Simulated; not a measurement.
Single-point calculation, with input and output: Ta$_{27}$N$_{26}$ (charge +2) (part 1 of 2)

System: Ta$_{27}$N$_{26}$ (defect cell, 53 atoms in the cell, total charge +2).
Method: DFT PBE, scalar-relativistic, plane waves, PAW, spin-polarised.

The structure derives from an entry of the Crystallography Open Database.

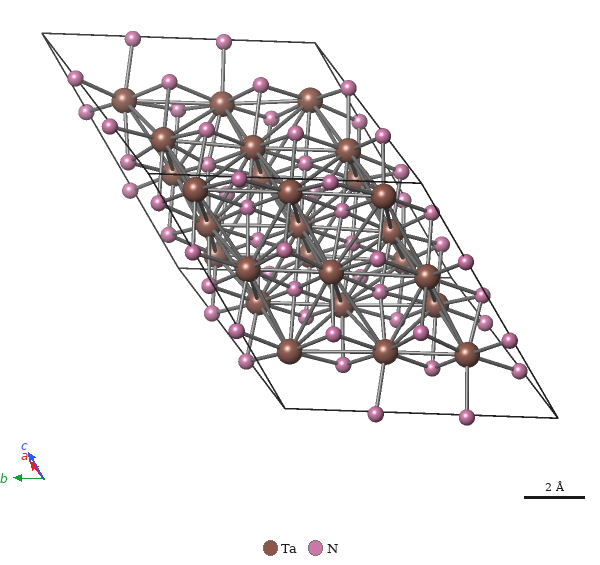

The structure as given in the input (ball-and-stick view of the cell of the calculation, seen at an oblique angle). An atom can appear more than once, as a periodic image.

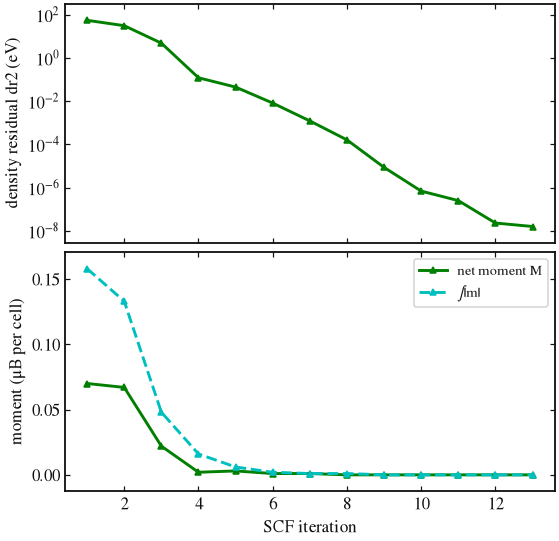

Convergence of the self-consistent field: density residual dr2 and magnetic moment against the SCF iteration. The residual falls at every step. The net moment stays at 0.0 μB per cell, and ∫|m| falls to zero.

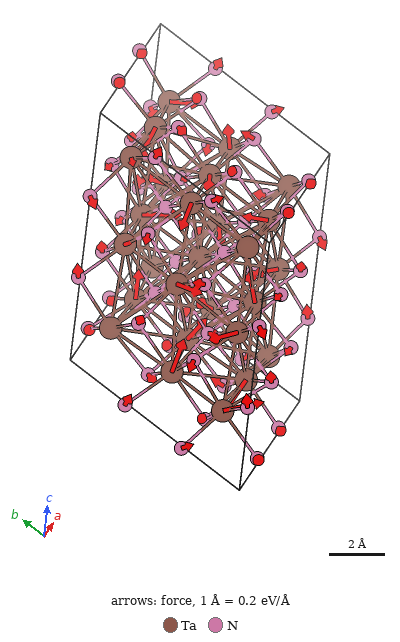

Forces on the atoms as red arrows (ball-and-stick view of the cell of the calculation, seen at an oblique angle); the smallest are left out. The largest act on Ta10 (0.33 eV/Å); Ta1, Ta2, Ta4 (0.32 eV/Å); Ta11, Ta17 (0.31 eV/Å); Ta18 (0.30 eV/Å), among others. Atoms are counted from 1 in the order of the input and aren't labelled in the picture. The geometry is not a stationary point of this energy.

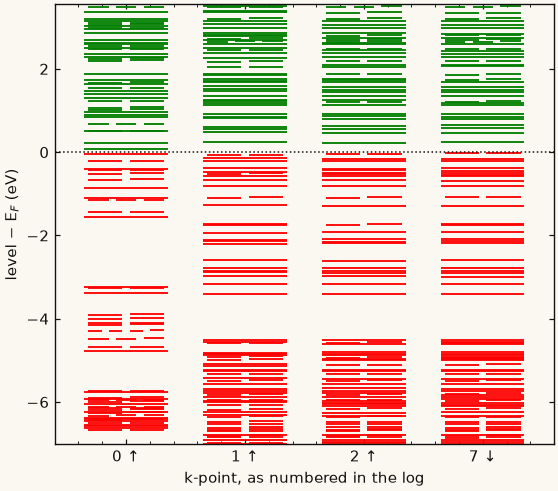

Kohn–Sham levels near the Fermi level (dotted) at the few k-points that the log prints; levels within 0.02 eV of each other stand side by side. The system is metallic on the full mesh.

These pictures come from the run below.

### Input file
```yaml
crystal:
  lattice:
    - [0.0, 6.537, 6.537]
    - [6.537, 0.0, 6.537]
    - [6.537, 6.537, 0.0]
  atoms:
    - { symbol: Ta, position: [0.1648223888, 0.1861970094, 0.1635610688] }
    - { symbol: Ta, position: [0.1858050713, 0.1653868543, 0.4834319835] }
    - { symbol: Ta, position: [0.1556412751, 0.1555769402, 0.8441764145], spin: 0.2 }
    - { symbol: Ta, position: [0.1648403109, 0.4858725808, 0.1635997057] }
    - { symbol: Ta, position: [0.1588312424, 0.5150508929, 0.5052433994] }
    - { symbol: Ta, position: [0.1720675712, 0.4941183665, 0.8386912632] }
    - { symbol: Ta, position: [0.1564469407, 0.8438792361, 0.1555122684], spin: 0.2 }
    - { symbol: Ta, position: [0.1584667676, 0.821027468, 0.5050508213] }
    - { symbol: Ta, position: [0.1552206919, 0.8449559418, 0.8447016821], spin: 0.2 }
    - { symbol: Ta, position: [0.4845943368, 0.1651608456, 0.1850580464] }
    - { symbol: Ta, position: [0.4931406539, 0.1714687195, 0.4914716957] }
    - { symbol: Ta, position: [0.5163745047, 0.1557439748, 0.822569065] }
    - { symbol: Ta, position: [0.5065121559, 0.5149070547, 0.1570136812] }
    - { symbol: Ta, position: [0.4992594432, 0.5014719, 0.4984566041] }
    - { symbol: Ta, position: [0.5165658019, 0.5050050813, 0.8211777659] }
    - { symbol: Ta, position: [0.5063844017, 0.8218903986, 0.15650777] }
    - { symbol: Ta, position: [0.4943178209, 0.8407839996, 0.4923930515] }
    - { symbol: Ta, position: [0.4974830871, 0.8252033587, 0.8531273228] }
    - { symbol: Ta, position: [0.8451684858, 0.1557377123, 0.1545731947], spin: 0.2 }
    - { symbol: Ta, position: [0.8235120806, 0.1559428095, 0.5151877294] }
    - { symbol: Ta, position: [0.8435904858, 0.1572709109, 0.8420824206], spin: 0.2 }
    - { symbol: Ta, position: [0.8412941465, 0.4937500448, 0.1704923206] }
    - { symbol: Ta, position: [0.8223204887, 0.5051224969, 0.5152207965] }
    - { symbol: Ta, position: [0.8245812866, 0.4966337249, 0.823745473] }
    - { symbol: Ta, position: [0.8455206824, 0.8447593507, 0.1543292322], spin: 0.2 }
    - { symbol: Ta, position: [0.8544438514, 0.8251432957, 0.4960016197] }
    - { symbol: Ta, position: [0.8242641744, 0.854812598, 0.8237908944] }
    - { symbol: "N", position: [0.0056499383, 0.0114919716, 0.3262106251] }
    - { symbol: "N", position: [0.0130975317, 0.0040705977, 0.6561763824] }
    - { symbol: "N", position: [-0.0057286043, 0.3394259883, -0.0071588748] }
    - { symbol: "N", position: [-0.0148492397, 0.3284561788, 0.3581614509] }
    - { symbol: "N", position: [0.0128964742, 0.3270909607, 0.6556094253] }
    - { symbol: "N", position: [-0.0057428581, 0.6731171124, -0.0073186151] }
    - { symbol: "N", position: [0.0046780404, 0.6564800525, 0.327522014] }
    - { symbol: "N", position: [-0.0126783081, 0.6583988142, 0.6957188259] }
    - { symbol: "N", position: [0.3270702063, 0.0115984249, 0.0043603645] }
    - { symbol: "N", position: [0.327995515, -0.0148722398, 0.3270580278] }
    - { symbol: "N", position: [0.338395745, -0.0057329004, 0.6721637658] }
    - { symbol: "N", position: [0.3591737746, 0.3286260858, -0.0161322787] }
    - { symbol: "N", position: [0.3275678551, 0.3603008089, 0.326625114] }
    - { symbol: "N", position: [0.3299984239, 0.3259248201, 0.6715461221] }
    - { symbol: "N", position: [0.3284635416, 0.6568291654, 0.0033929941] }
    - { symbol: "N", position: [0.3283769452, 0.6728950475, 0.3261206934] }
    - { symbol: "N", position: [0.3283758179, 0.6724626879, 0.6724613986] }
    - { symbol: "N", position: [0.6574054263, 0.0047340303, 0.0119000451] }
    - { symbol: "N", position: [0.6736934361, -0.0056652831, 0.3370838167] }
    - { symbol: "N", position: [0.6572399276, -0.0103551616, 0.6559214441] }
    - { symbol: "N", position: [0.6569381965, 0.326481823, 0.0115669645] }
    - { symbol: "N", position: [0.6728731045, 0.3267031033, 0.3284342522] }
    - { symbol: "N", position: [0.6711256624, 0.3284088081, 0.6702216708] }
    - { symbol: "N", position: [0.6969919609, 0.6579006942, -0.0131470422] }
    - { symbol: "N", position: [0.6737628881, 0.6718841313, 0.3268217215] }
    - { symbol: "N", position: [0.6579385931, 0.6970011921, 0.6567863273] }
magnetization:
  spin_polarized: true
total_charge: 2
basis:
  ecutwfc: 420
  fft_grid_basis: typed
kpoints:
  mp_grid: { grid: [2, 2, 2] }
hamiltonian:
  xc: pbe
  pseudopotentials: { kind: paw }
scf:
  occupations: { method: gaussian, width: 0.05 }
output:
  forces: true
  stress: false
  eigenvalues: true
  bader: true
  write_density: true
  volumetric_format: npy
  populations: true
```

Launched with:
```bash
dft run input.yaml --threads 8 --pin off --max-ram 16384MiB --backend cpu --events-out ev --progress --plain --runs-dir out
```

### Log
```
Engine: dft, x86_64-unknown-linux-gnu
Pseudopotentials: kind: paw
Pseudopotential: Ta, paw, valence charge 13, recommended cutoff 420 eV (normal), Ta.paw
Pseudopotential: N, paw, valence charge 5, recommended cutoff 420 eV (normal), N.paw
Functional definition: PBE
  parameter kappa = 0.804
  parameter beta = 0.06672455060314922
  exchange = pbe_x(kappa = kappa, mu = beta*pi^2/3)
  correlation = pbe_c(beta = beta)
Crystal: 53 atoms, lattice volume = 558.683 Å³
Basis set: ecut = 420 eV, 10969 PW (Γ), exchange–correlation on 128×128×128 points (8 copies of the dense FFT grid, shifted against one another)
Bands: 294, of which v1, the nominal top of the filled ones, is band 240 counted from 1 (239 counted from 0)
Symmetry: 1 space group operations
Space group: P1 (ITA 1), of the structure as read, at distance tolerance 8.2e-5 Å
Magnetic group: BNS 1.1 (UNI 1), of the structure as read, at distance tolerance 8.2e-5 Å
k-points: 8
Non-local potential: Ta, projectors of the file, l = 0: 3, l = 1: 2, l = 2: 2, l = 3: 1
Non-local potential: N, projectors of the file, l = 0: 2, l = 1: 2, l = 2: 1
PAW form: soft (Blöchl's): semilocal exchange-correlation on the pseudo side does not see the compensation charge
PAW one-centre angular grid: Ta, 590 points (default); XC on 64 Gauss nodes
PAW one-centre angular grid: N, 110 points (default); XC on 64 Gauss nodes
Initial density: superposition of atomic densities (chi_scale 0.1, normalization cell, long waves kept (reshape's long-wave potential 0.19 eV rms))
Starting moments: Σ|m| = 1.2 μB on 6 of 53 sites
Initial wavefunctions: pseudopotential atomic-orbital guess
Functional: x = pbe(κ = 0.804, μ = 0.2195149727645171), c = pbe(β = 0.06672455060314922)
SCF iter   1: F=—  HF=-278252.403263 eV  |F-HF|=—  |Δ(HF+E_count)|=         —  Δρ=3.34e-2 (↑3.27e-2 ↓3.34e-2)  dr2=5.51e1  dr2_m=3.18e-2  M=0.070 μB ∫|m|=0.158 μB  β_m=0.30  ethr=3.10e-3  ⟨swp⟩=6.2  Hψ=18512  notcnv=0  defer=129
Mixer restart at iter 1: flushing history
preconditioner: auto → Kerker (q_TF=auto, 2.659 Å⁻¹)  [metal: Δε(μ)=0.025 eV  Ē_g=10.051 eV  σ=0.050 eV  W_gap=0.28  n_scr=168 (ndim 8)  ℏωp=25.5 eV  f_vac=0.000  D(μ)=17.00/eV (n_scr^D=112)]
spin=Collinear: Kerker preconditioning applied to the charge; magnetization (m = ρ↑ − ρ↓) channel mixes plain (no charge-response kernel on spin).
SCF iter   2: F=—  HF=-278248.110295 eV  |F-HF|=—  |Δ(HF+E_count)|=    4.29e0  Δρ=2.30e-2 (↑2.23e-2 ↓2.30e-2)  dr2=3.11e1  dr2_m=1.62e-2  M=0.067 μB ∫|m|=0.133 μB  β_m=0.57  ethr=3.10e-3  ⟨swp⟩=2.0  Hψ=6867  notcnv=0  defer=742
SCF iter   3: F=—  HF=-278244.185300 eV  |F-HF|=—  |Δ(HF+E_count)|=    3.92e0  Δρ=7.04e-3 (↑6.88e-3 ↓7.04e-3)  dr2=4.84e0  dr2_m=4.55e-4  M=0.022 μB ∫|m|=0.048 μB  β_m=0.68  ethr=3.10e-3  ⟨swp⟩=3.0  Hψ=6465  notcnv=0  defer=760
SCF iter   4: F=—  HF=-278243.260294 eV  |F-HF|=—  |Δ(HF+E_count)|=   9.25e-1  Δρ=2.34e-3 (↑2.28e-3 ↓2.34e-3)  dr2=1.21e-1  dr2_m=1.05e-4  M=0.002 μB ∫|m|=0.016 μB  β_m=0.82  ethr=1.01e-3  ⟨swp⟩=2.9  Hψ=6026  notcnv=0  defer=758
SCF iter   5: F=—  HF=-278243.457537 eV  |F-HF|=—  |Δ(HF+E_count)|=   1.97e-1  Δρ=1.01e-3 (↑9.92e-4 ↓1.01e-3)  dr2=4.49e-2  dr2_m=2.10e-6  M=0.003 μB ∫|m|=0.006 μB  β_m=0.91  ethr=2.53e-5  ⟨swp⟩=2.0  Hψ=7839  notcnv=0  defer=758
SCF iter   6: F=—  HF=-278243.452962 eV  |F-HF|=—  |Δ(HF+E_count)|=   4.57e-3  Δρ=4.56e-4 (↑4.56e-4 ↓4.55e-4)  dr2=8.16e-3  dr2_m=9.05e-8  M=0.001 μB ∫|m|=0.002 μB  β_m=0.86  ethr=9.37e-6  ⟨swp⟩=2.0  Hψ=6408  notcnv=0  defer=758
SCF iter   7: F=—  HF=-278243.453066 eV  |F-HF|=—  |Δ(HF+E_count)|=   1.04e-4  Δρ=1.48e-4 (↑1.48e-4 ↓1.47e-4)  dr2=1.22e-3  dr2_m=3.01e-8  M=0.001 μB ∫|m|=0.001 μB  β_m=0.88  ethr=1.70e-6  ⟨swp⟩=2.0  Hψ=6758  notcnv=0  defer=758
SCF iter   8: F=—  HF=-278243.453264 eV  |F-HF|=—  |Δ(HF+E_count)|=   1.97e-4  Δρ=6.25e-5 (↑6.25e-5 ↓6.14e-5)  dr2=1.62e-4  dr2_m=9.40e-9  M=0.000 μB ∫|m|=0.001 μB  β_m=0.89  ethr=2.54e-7  ⟨swp⟩=2.0  Hψ=6502  notcnv=0  defer=758
SCF iter   9: F=—  HF=-278243.453254 eV  |F-HF|=—  |Δ(HF+E_count)|=   9.83e-6  Δρ=1.59e-5 (↑1.59e-5 ↓1.58e-5)  dr2=8.64e-6  dr2_m=1.82e-9  M=0.000 μB ∫|m|=0.000 μB  β_m=0.95  ethr=3.38e-8  ⟨swp⟩=2.0  Hψ=6491  notcnv=0  defer=758
SCF iter  10: F=—  HF=-278243.453220 eV  |F-HF|=—  |Δ(HF+E_count)|=   3.36e-5  Δρ=4.91e-6 (↑4.87e-6 ↓4.91e-6)  dr2=6.92e-7  dr2_m=2.25e-10  M=0.000 μB ∫|m|=0.000 μB  β_m=0.97  ethr=1.80e-9  ⟨swp⟩=2.0  Hψ=6787  notcnv=0  defer=758
SCF iter  11: F=—  HF=-278243.453220 eV  |F-HF|=—  |Δ(HF+E_count)|=   1.63e-7  Δρ=2.25e-6 (↑2.24e-6 ↓2.25e-6)  dr2=2.51e-7  dr2_m=3.25e-11  M=0.000 μB ∫|m|=0.000 μB  β_m=0.94  ethr=1.44e-10  ⟨swp⟩=2.0  Hψ=6880  notcnv=0  defer=758
SCF iter  12: F=—  HF=-278243.453220 eV  |F-HF|=—  |Δ(HF+E_count)|=   1.39e-8  Δρ=7.42e-7 (↑7.42e-7 ↓7.41e-7)  dr2=2.30e-8  dr2_m=7.75e-12  M=0.000 μB ∫|m|=0.000 μB  β_m=0.97  ethr=5.24e-11  ⟨swp⟩=2.0  Hψ=6471  notcnv=0  defer=758
SCF iter  13: F=-278243.453220 eV  HF=-278243.453220 eV  |F-HF|=1.44e-8  |Δ(HF+E_count)|=   1.98e-9  Δρ=5.59e-7 (↑5.59e-7 ↓5.59e-7)  dr2=1.59e-8  dr2_m=8.73e-13  M=0.000 μB ∫|m|=0.000 μB  ethr=4.80e-12  ⟨swp⟩=10.3  Hψ=21022  notcnv=0
SCF 1 converged in 13 iterations: F = -278243.453220 eV  dr2 = 1.59e-8
  greatest PAW one-centre occupation: 0.999 electrons in one spin orbital (limit 2), on the Ta atom at site 26 (counted from 0), in its partial waves of l = 0
WARN: the starting moments were not kept: the SCF closed with an absolute magnetisation of 8.6e-6 μB, where they sum to 1.2 μB in size (6 sites). That is at most 0.1 of that sum. Measured as dr2_m measures the in/out step, that magnetisation stands 1.0e-12 eV from none, at or under the dr2_threshold of 1.0e-7 eV: it is no larger than a step whose dr2_m would equal this threshold. The system may hold no moment; this SCF shows only that its start led to no more than that. To try another start: raise the starting moments (crystal.atoms[].spin, magnetization.per_species, magnetization.initial_magnetization, or on a non-collinear deck that types none of these the spinor_matrix: blocks that start its atoms; where the total moment is fixed, keep their sum and leave initial_magnetization as it is; typed ones take the place of any that the run laid by itself, positive ones on a crystal's lanthanoids without a Hubbard term where scf.initial_density.shell_occupations: [] is typed) or, if the notice of its spin-set hold's release reads "site moments contracting" or "site moments show no strong build", lengthen the hold (scf.mixing.spin_hold: { on: { confirm: 4 } }). Each may lead to a state that holds a moment. A second SCF, from the converged charge density, with the starting moments and any scf.initial_density.shell_occupations laid on it anew, would have followed, and was not run: the deck does not ask for one (magnetization.retry_lost_moments is false, the default). To let it run, set magnetization.retry_lost_moments: true and run the deck again, where that key's refused combinations let it; where memory then withholds it, that run's warning says so.
SCF converged after 13 iterations
Magnetization: 0.0000 μB (239.5000 up, 239.5000 down)
Absolute magnetization: 0.0000 μB (∫|ρ↑−ρ↓|, with the PAW one-centre terms)
Spin contamination: 0.0000 ħ² per cell (⟨S²⟩ above its minimum at these occupations)
Per-site moments (μB) at R_I (Å): [(1.9673927238891812e-7, 0.8925461983657862), (2.024842346707972e-7, 0.8905368113356281), (-7.567205182593557e-9, 0.8979264106828874), (1.4502347038482954e-7, 0.8898422298979174), (1.192316558184268e-7, 0.8850503435446657), (1.721401018988215e-7, 0.887280299295243), (-3.421838251359957e-8, 0.9149455074559469), (6.818471345198831e-8, 0.8842157685142736), (-5.989675264093548e-9, 0.8962896883057258), (2.29999734634678e-7, 0.8924814861305355), (3.992309411241806e-7, 0.8884608993874737), (7.191980186805679e-8, 0.8846032761211097), (1.529294157687712e-7, 0.8840225830269826), (-5.675059346285481e-8, 0.9254971503110387), (5.522061984339875e-8, 0.8852989528901166), (6.419601271944901e-8, 0.8838079952102383), (2.668244927098905e-7, 0.8878512666023299), (1.1870645805687908e-7, 0.8844416600759294), (-8.882879258954322e-9, 0.8975490343751904), (1.198423175965511e-7, 0.8847947830086565), (-2.4467084777160753e-8, 0.9156201456067061), (2.130517063637569e-7, 0.8874739664256824), (6.237851270074773e-8, 0.8862051577293111), (9.779460992848823e-9, 0.8845815026876042), (-8.117563228132778e-9, 0.8957917014747269), (1.0445776387437531e-7, 0.8849688363949664), (2.275757943149693e-8, 0.884201485279411), (5.6451535814559744e-8, 0.8996693031093713), (3.2797395728209236e-8, 0.8962896883057258), (-2.895338649714647e-8, 0.8976519012536331), (-8.904712549730415e-9, 0.8905368113356281), (4.1164785288722886e-8, 0.8979264106828874), (-2.7076187270720244e-9, 0.8986433355732903), (4.805460878136379e-8, 0.9005395236663607), (8.782881894219108e-8, 0.8846356731451321), (5.679772934294405e-8, 0.8983201599408901), (-4.069399955979858e-9, 0.8925461983657862), (-1.4163962702479272e-8, 0.8978776706574686), (-6.829267036067891e-9, 0.8924814861305355), (-8.067436523968245e-9, 0.8898422298979174), (4.618108790298495e-8, 0.9035241320447098), (4.41267639343308e-8, 0.8994729287241298), (4.666744616844943e-8, 0.8838079952102383), (3.852767481736774e-8, 0.9027056784255285), (3.87634976664849e-8, 0.8957917014747269), (-2.5912734189140634e-8, 0.896780148447154), (6.458197874234903e-8, 0.8844416600759294), (4.292891222835563e-8, 0.8975490343751904), (5.3568074852264697e-8, 0.9046081724822808), (9.51230925802112e-9, 0.8846032761211097), (9.944116909229287e-8, 0.884201485279411), (4.234294994891858e-8, 0.9028434706227023), (3.1019218511962044e-8, 0.8847532843632482)]
Free energy (F): -278243.453220 eV
Harris-Foulkes:  -278243.453220 eV  (|F-HF|=1.44e-8)
Internal energy: -278243.427549 eV  (E = F + TS)
E sigma→0 (E₀):  -278243.440385 eV
Entropy (-TS):   -0.025671 eV (-0.484 meV/atom)
Fermi energy:    21.510628 eV
--- Per-component energies (eV) ---
  E_band       = -1079.324270
  E_kinetic    = 13387.855118
  E_local      = -15409.557636  (includes V_loc(G=0)·N_el)
  E_nonlocal   = 1575.971429
  E_hartree    = 5238.706970
  E_xc         = -7494.342551
  E_vxc        = -7543.440455  (∫ρ·V_xc dr)
  E_paw        = -230031.556854  (= ΣΔE_a)
  E_vpaw       = -3567.573388  (= ΣTr[D̂ρ^β])
  E_aug_tail   = 0.006362  (compensation charges beyond the density's cutoff)
  E_ewald      = -45510.510387
  E_smearing   = -0.025671  (= −TS)
  E_closure    = -0.000000  (closes the sum)
  E_deformation_potential = 57.822033  (in the stress; not in F)
  Σ components = -278243.453220   (vs F -278243.453220, Δ=0.00e0)
```

Timing: the run behind this (53 atoms in its input) took 2.3 min of wall time on 8 threads of AMD EPYC 7R43 (Zen 3), with a peak memory of 6.3 GiB. The host was shared with other jobs. The program was a development build.
